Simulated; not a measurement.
Two G0W0 runs on GaAs (F-43m).

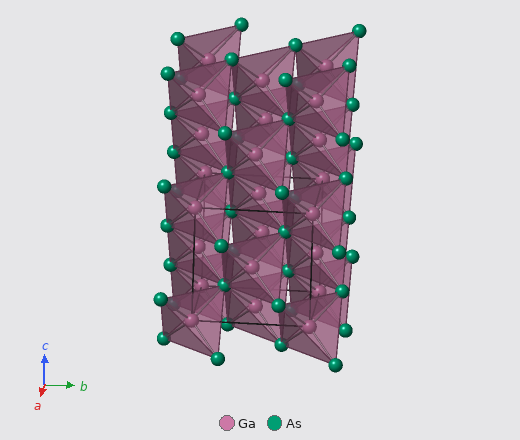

The structure (gallium pink, arsenic teal). 1×1×2 conventional cells are drawn. Some periodic images of atoms are drawn too.

Symmetry: F-43m, No. 216, cubic system. Conventional cell: a = 5.654 Å, b = 5.654 Å, c = 5.654 Å, α = 90.00°, β = 90.00°, γ = 90.00°. Nearest to Ga lie 4 As at 2.45 Å. Nearest to As lie 4 Ga at 2.45 Å. Farther neighbours are not listed.

```cif
data_structure
_symmetry_space_group_name_H-M 'P 1'
_symmetry_Int_Tables_number 1
_cell_length_a 3.9978
_cell_length_b 3.9978
_cell_length_c 3.9978
_cell_angle_alpha 60.000
_cell_angle_beta 60.000
_cell_angle_gamma 60.000
_cell_volume 45.18
loop_
_atom_site_label
_atom_site_type_symbol
_atom_site_fract_x
_atom_site_fract_y
_atom_site_fract_z
_atom_site_occupancy
Ga1 Ga 0.00000 0.00000 0.00000 1
As2 As 0.25000 0.25000 0.25000 1
```

The cell and positions come from the Crystallography Open Database and are kept as given unless a step says otherwise.

The first (start PBE+U(Ga-d,1), 6×6×6 mesh, 188 empty bands, screening to 150 eV, PAW set soft_1 files; 1 × NVIDIA H100 80GB HBM3 (shared by 6 runs) with 3 threads of AMD EPYC 7R13 (Zen 3), shared host) gave, on its mesh: starting gap 0.52 eV, G0W0 gap 1.24 eV, RPA ε∞ (mean) 49.30, 22 s.

Q: The second changes start from PBE+U(Ga-d,1) to PBE+U(Ga-d,2). What does it give?

It gave: starting gap 0.52 eV, G0W0 gap 1.24 eV, RPA ε∞ (mean) 48.53, 15 s. The G0W0 gap moves by +0.005 eV, +0.004 eV from the start and +0.001 eV from the correction. Σc changes by −0.01 eV at the valence top and +0.001 eV at the conduction bottom, and Σx − Vxc between them by −0.01 eV.

Limits: not at the basis limit; mesh may overstate the screening; no spin-orbit coupling; coarse k mesh.

[Paths, hosts, dates, memory and timing lines, banners, echoed tables and standing remarks are left out of the program output.]

[Logs are printed without paths, hosts, clocks, repeated set-up lines and the standing remarks that a program may print on its own settings, such as how far it seeks lower states.]

[Runs of the session that timed out or met a known fault of the program may be left out.]

[Cells called generated may have been cut or substituted from an entry of the Crystallography Open Database or the Materials Project.]

[Hosts, paths, dates, database ids (printed as entryN), source tags and the programs' standing remarks are cut or masked in the printed files.]
